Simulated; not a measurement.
# Run report: La$_{3}$Ag, band-structure calculation

System: La$_{3}$Ag (4 atoms in the cell).
Method: DFT PBE, scalar-relativistic, plane waves, PAW, no spin polarisation.

The structure was made by a generator, so it may or may not be a known phase. Figures and captions count atoms from 1; the log counts them from 0 in places.

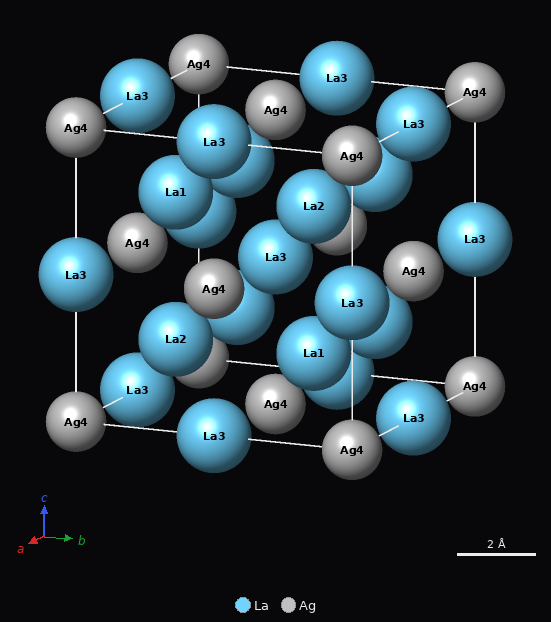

The structure as given in the input (spheres-only view of the cell 4 times as large as that of the calculation, set on its symmetry axes, seen slightly off an axis; atoms are numbered from 1 in the order of the input). An atom can appear more than once, as a periodic image.

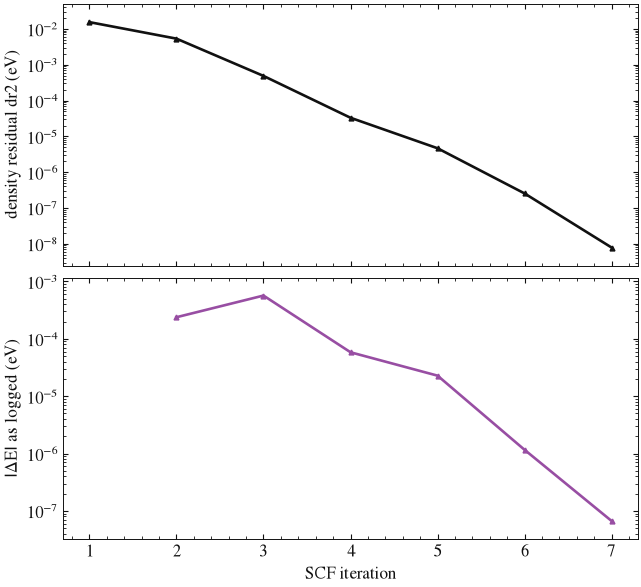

Convergence of the self-consistent field: density residual dr2 and size of the energy change against the SCF iteration. The residual falls at every step.

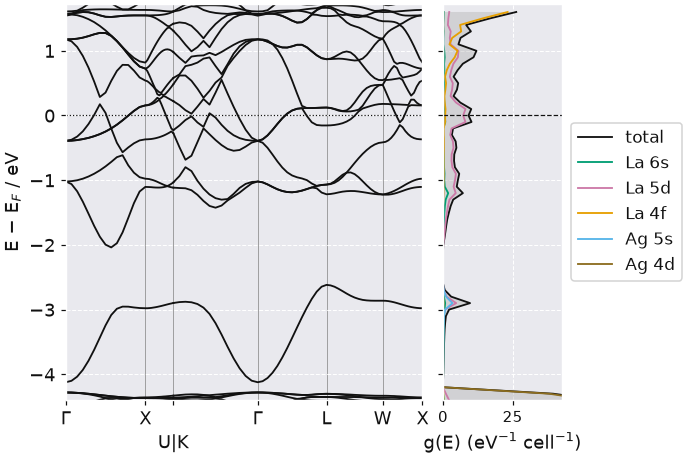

Band structure along Γ–X–U|K–Γ–L–W–X and density of states (projected on Löwdin-orthogonalised atomic shells), with energies from the Fermi level. Bands cross the Fermi level: a metal at this level of theory.

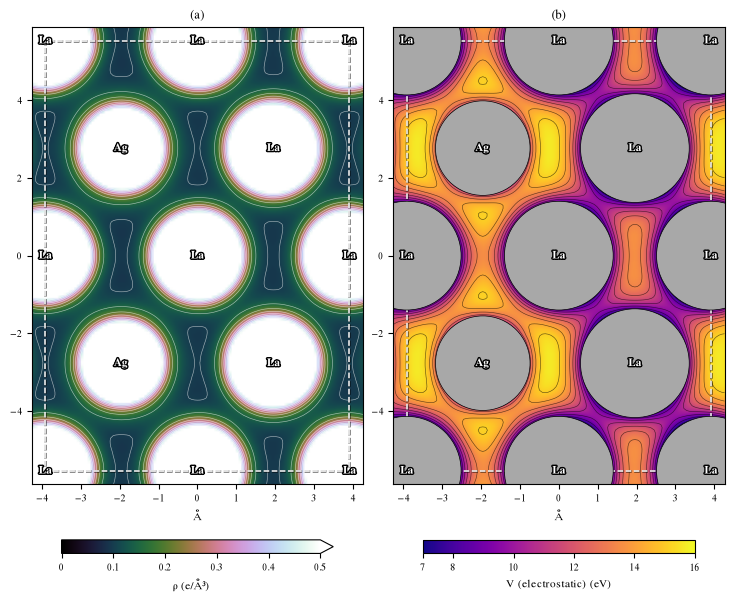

(a) valence charge density (pseudo); (b) electrostatic potential energy of an electron on the (110) plane of the conventional cell. Grey discs, where drawn, cover atomic cores. The section cuts through La and Ag sites. La–Ag (3.39 Å): ρ at the midpoint is about 0.13 e/Å³. La–La (3.39 Å): ρ at the midpoint is about 0.13 e/Å³. Away from the nuclei the density in this plane falls to 0.09 e/Å³ at its lowest. Outside the cores the potential energy rises away from the atoms and is highest about 1.7 Å from the nearest atoms; outside the discs it spans about 8 eV, and its zero is arbitrary. In a PAW calculation such maps are meaningful between the atoms, not at the nuclei.

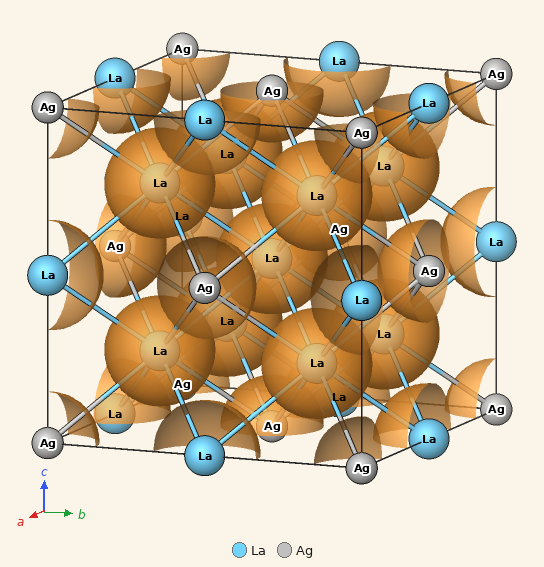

Isosurface of the valence pseudo-density at 0.3 e/Å³ (orange), seen slightly off an axis. Sticks mark near contacts. The outline is the cell set on symmetry axes. At this value the density breaks into separate islands; it holds about 75 % of the electrons treated as valence (semicore included). It is pinched off along the La–Ag (3.39 Å) and La–La (3.39 Å) contacts. On the grid the lowest density along these lines, outside the cores, is 0.13 e/Å³ (La–Ag, 3.39 Å) and 0.13 e/Å³ (La–La, 3.39 Å).

These pictures come from the run below.

## Input file
```yaml
crystal:
  lattice:
    - [0.0, 3.9158960368, 3.9158960368]
    - [3.9158960368, 0.0, 3.9158960368]
    - [3.9158960368, 3.9158960368, 0.0]
  atoms:
    - { symbol: La, position: [0.25, 0.25, 0.25] }
    - { symbol: La, position: [0.75, 0.75, 0.75] }
    - { symbol: La, position: [0.5, 0.5, 0.5] }
    - { symbol: Ag, position: [0.0, 0.0, 0.0] }
basis:
  ecutwfc: 420
kpoints:
  mp_grid: { grid: [10, 10, 10] }
  band_path:
    path:
      - [[0.0, 0.0, 0.0], [0.5, 0.0, 0.5], [0.625, 0.25, 0.625]]
      - [[0.375, 0.375, 0.75], [0.0, 0.0, 0.0], [0.5, 0.5, 0.5], [0.5, 0.25, 0.75], [0.5, 0.0, 0.5]]
    npoints: 14
hamiltonian:
  xc: pbe
scf:
  occupations: { method: gaussian, width: 0.1 }
  n_extra_bands: 10
output:
  forces: true
  stress: true
  eigenvalues: true
  populations: true
  dos: { projected: true, de: 0.02, nscf_kmesh: { grid: [12, 12, 12] } }
  bader: true
  write_density: true
  write_potential: true
  elf: true
  volumetric_format: npy
```

Run as:
```bash
dft run input.yaml --threads 1 --pin off --max-ram 2560MiB --backend cpu --events-out ev --progress --plain --runs-dir out
```

## The program's output
```
La: projections on atomic orbitals take those of the free atom [Kr 4d10] 4f0 5s2 5p6 5d1 6s2, of charge +0.00 (hamiltonian.pseudopotentials.projection_atoms); the dataset's partial waves leave at most 1.9e-5 of an orbital's norm unspanned inside its sphere
scf.n_extra_bands = 10 over 26 filled bands (N_el = 52.0): the run solves 36 bands
Engine: dft, aarch64-unknown-linux-gnu
Pseudopotentials: kind: paw
Pseudopotential: La, paw, valence charge 11, recommended cutoff 420 eV (normal), La.paw
Pseudopotential: Ag, paw, valence charge 19, recommended cutoff 420 eV (normal), Ag.paw
Functional definition: PBE
  parameter kappa = 0.804
  parameter beta = 0.06672455060314922
  exchange = pbe_x(kappa = kappa, mu = beta*pi^2/3)
  correlation = pbe_c(beta = beta)
Crystal: 4 atoms, lattice volume = 120.095 Å³
Basis set: ecut = 420 eV, 2397 PW (Γ), exchange–correlation on 80×80×80 points (8 copies of the dense FFT grid, shifted against one another)
Bands: 36, of which v1, the nominal top of the filled ones, is band 26 counted from 1 (25 counted from 0)
Symmetry: 48 space group operations
Space group: Fm-3m (ITA 225), of the structure as read, at distance tolerance 4.9e-5 Å
k-points: 47 of 1000
Non-local potential: La, projectors of the file, l = 0: 3, l = 1: 2, l = 2: 2, l = 3: 3
Non-local potential: Ag, projectors of the file, l = 0: 3, l = 1: 2, l = 2: 2, l = 3: 1
PAW form: soft (Blöchl's): semilocal exchange-correlation on the pseudo side does not see the compensation charge
PAW one-centre angular grid: La, 590 points (default); XC on 64 Gauss nodes
PAW one-centre angular grid: Ag, 590 points (default); XC on 64 Gauss nodes
Initial density: superposition of atomic densities (neutral atoms: chi_scale 0, normalization atom), corrected by the library's trained network
Initial wavefunctions: pseudopotential atomic-orbital guess
Functional: x = pbe(κ = 0.804, μ = 0.2195149727645171), c = pbe(β = 0.06672455060314922)
SCF iter   1: F=—  HF=-26340.666785 eV  |F-HF|=—  |Δ(HF+E_count)|=         —  Δρ=2.62e-3  dr2=1.55e-2  ethr=1.77e-3  ⟨swp⟩=6.5  Hψ=7835  notcnv=0
preconditioner: auto → Kerker (q_TF=auto, 2.373 Å⁻¹)  [metal: Δε(μ)=0.006 eV  Ē_g=10.482 eV  σ=0.100 eV  W_gap=0.03  n_scr=26 (ndim 8)  ℏωp=20.9 eV  f_vac=0.000  D(μ)=9.24/eV (n_scr^D=112)]
SCF iter   2: F=—  HF=-26340.666547 eV  |F-HF|=—  |Δ(HF+E_count)|=   2.38e-4  Δρ=1.48e-3  dr2=5.36e-3  ethr=2.98e-5  ⟨swp⟩=2.8  Hψ=3222  notcnv=0  defer=121
SCF iter   3: F=—  HF=-26340.665979 eV  |F-HF|=—  |Δ(HF+E_count)|=   5.68e-4  Δρ=5.72e-4  dr2=4.88e-4  ethr=1.03e-5  ⟨swp⟩=2.2  Hψ=2231  notcnv=0  defer=121
SCF iter   4: F=—  HF=-26340.665921 eV  |F-HF|=—  |Δ(HF+E_count)|=   5.83e-5  Δρ=1.71e-4  dr2=3.31e-5  ethr=9.39e-7  ⟨swp⟩=2.0  Hψ=2761  notcnv=0  defer=121
SCF iter   5: F=—  HF=-26340.665898 eV  |F-HF|=—  |Δ(HF+E_count)|=   2.28e-5  Δρ=6.38e-5  dr2=4.66e-6  ethr=6.37e-8  ⟨swp⟩=2.0  Hψ=2651  notcnv=0  defer=126
SCF iter   6: F=—  HF=-26340.665899 eV  |F-HF|=—  |Δ(HF+E_count)|=   1.16e-6  Δρ=1.48e-5  dr2=2.55e-7  ethr=8.97e-9  ⟨swp⟩=2.4  Hψ=2373  notcnv=0  defer=126
SCF iter   7: F=-26340.665899 eV  HF=-26340.665899 eV  |F-HF|=3.31e-10  |Δ(HF+E_count)|=   6.66e-8  Δρ=2.39e-6  dr2=7.86e-9  ethr=1.92e-10  ⟨swp⟩=18.6  Hψ=14132  notcnv=0
SCF 1 converged in 7 iterations: F = -26340.665899 eV  dr2 = 7.86e-9
  greatest PAW one-centre occupation: 1.001 electrons in one spin orbital (limit 2), on the Ag atom at site 3 (counted from 0), in its partial waves of l = 0
NSCF: frozen V_eff on 86 k-points
NSCF: frozen V_eff on 72 k-points
SCF converged after 7 iterations
Free energy (F): -26340.665899 eV
Harris-Foulkes:  -26340.665899 eV  (|F-HF|=3.31e-10)
Internal energy: -26340.619184 eV  (E = F + TS)
E sigma→0 (E₀):  -26340.642541 eV
Entropy (-TS):   -0.046715 eV (-11.679 meV/atom)
Fermi energy:    12.780252 eV
--- Per-component energies (eV) ---
  E_band       = -399.228860
  E_kinetic    = 1110.189378
  E_local      = -4154.860029  (includes V_loc(G=0)·N_el)
  E_nonlocal   = 363.010323
  E_hartree    = 1780.474792
  E_xc         = -604.815944
  E_vxc        = -680.342806  (∫ρ·V_xc dr)
  E_paw        = -20148.707656  (= ΣΔE_a)
  E_vpaw       = -598.174077  (= ΣTr[D̂ρ^β])
  E_aug_tail   = 0.000311  (compensation charges beyond the density's cutoff)
  E_ewald      = -4685.910359
  E_smearing   = -0.046715  (= −TS)
  E_closure    = -0.000000  (closes the sum)
  Σ components = -26340.665899   (vs F -26340.665899, Δ=0.00e0)
--- Forces (eV/Å), atoms counted from 1 ---
  atom   1  La     0.00000000     0.00000000     0.00000000
  atom   2  La     0.00000000    -0.00000000     0.00000000
  atom   3  La     0.00000000    -0.00000000     0.00000000
  atom   4  Ag    -0.00000000     0.00000000     0.00000000
  max |Σ_I F_I| component: 1.85e-17 eV/Å
--- Stress (GPa, compression-positive) ---
        0.001905       0.000000       0.000000
        0.000000       0.001905      -0.000000
        0.000000       0.000000       0.001905
  P = ⅓ Tr σ = 0.0019 GPa (0.019 kbar)
--- Band table (eV; the first three rows and the last of 47) ---
  k-point 0: bands = ["-79.2439", "-42.6953", "-42.6953", "-42.6953", "-20.1431", "-19.7450", "-19.5998", "-4.1470", "-4.1470", "-4.1470", "-3.8316", "-3.8316", "-3.8316", "-2.9671", "-2.9671", "-2.9671", "8.2511", "8.2511", "8.4991", "8.4991", "8.4991", "8.6570", "11.7605", "11.7605", "12.3885", "12.3885", "12.3885", "13.9575", "13.9575", "13.9575", "14.3231", "14.3498", "14.3498", "14.3498", "14.3879", "14.6613"]
  k-point 1: bands = ["-79.2439", "-42.6953", "-42.6953", "-42.6953", "-20.1324", "-19.7480", "-19.6086", "-4.2036", "-4.1798", "-4.1798", "-3.7989", "-3.7989", "-3.7358", "-3.0064", "-2.9653", "-2.9653", "8.2735", "8.2735", "8.4829", "8.4936", "8.4936", "8.7838", "11.6844", "11.6844", "12.2000", "12.5386", "12.5386", "13.8938", "13.8938", "13.9026", "14.3549", "14.3549", "14.3575", "14.3881", "14.4514", "14.6555"]
  k-point 2: bands = ["-79.2439", "-42.6953", "-42.6953", "-42.6953", "-20.1019", "-19.7570", "-19.6329", "-4.2706", "-4.2457", "-4.2457", "-3.7341", "-3.7341", "-3.5759", "-3.0980", "-2.9597", "-2.9597", "8.3304", "8.3304", "8.4393", "8.4793", "8.4793", "9.1255", "11.6018", "11.6018", "11.9289", "12.7829", "12.7829", "13.5772", "13.8289", "13.8289", "14.2997", "14.2997", "14.3788", "14.4028", "14.5545", "14.6858"]
  k-point 46: bands = ["-79.2439", "-42.6953", "-42.6953", "-42.6953", "-19.8878", "-19.8141", "-19.8007", "-4.6301", "-4.3817", "-4.1439", "-3.8860", "-3.3290", "-3.3076", "-3.1040", "-2.9963", "-2.9386", "8.3385", "8.3816", "8.3907", "8.4195", "8.4460", "9.9049", "11.5617", "11.5914", "12.4265", "12.9566", "12.9711", "13.3346", "13.4833", "13.7273", "14.1030", "14.2334", "14.3823", "14.3917", "14.4870", "14.5769"]
--- Löwdin populations: 4 sites ---
  site symbol       q [e]
     0     La     11.1108
     1     La     11.1108
     2     La     11.1487
     3     Ag     18.4869
  spilling = 0.002748 (of n_electrons = 52.000000)
--- Bader charges: 4 sites ---
  site symbol  charge [e]  shift [e]
     0     La      0.5288     0.0000
     1     La      0.5288     0.0000
     2     La      0.1906     0.0000
     3     Ag     -1.2481     0.0000
  estimated error of the sums over rays = 3.8e-4 e
```

## File populations.tsv
```
# site	symbol	l	j	q
# orbitals = lowdin
# n_electrons = 52.000000
# spilling = 0.002748
# projection_atom_La: [Kr 4d10] 4f0 5s2 5p6 5d1 6s2
0	La	0_5S	-	1.906125
0	La	0_6S	-	0.638571
0	La	1_5P	-	5.865349
0	La	2_5D	-	2.543180
0	La	3_4F	-	0.157539
1	La	0_5S	-	1.906125
1	La	0_6S	-	0.638571
1	La	1_5P	-	5.865349
1	La	2_5D	-	2.543180
1	La	3_4F	-	0.157539
2	La	0_5S	-	1.869799
2	La	0_6S	-	0.549667
2	La	1_5P	-	5.811206
2	La	2_5D	-	2.739209
2	La	3_4F	-	0.178803
3	Ag	0_4S	-	1.983609
3	Ag	0_5S	-	0.784582
3	Ag	1_4P	-	5.992741
3	Ag	2_4D	-	9.725934
```

## Summary

- outcome: converged
- space group (tolerance 0.01 Å): Fm-3m (225)
- electrons treated: 52
- free energy: −26340.6659 eV
- Fermi energy: 12.780 eV
- gap on the k-point mesh: none (metallic)
- pressure: 0.00 GPa
- largest force (length of the vector): under 0.001 eV/Å
- hardware: 1 thread of Arm Neoverse V2, 112 GiB of memory available, shared host
- wall time: 53 s
- peak memory: 0.52 GiB
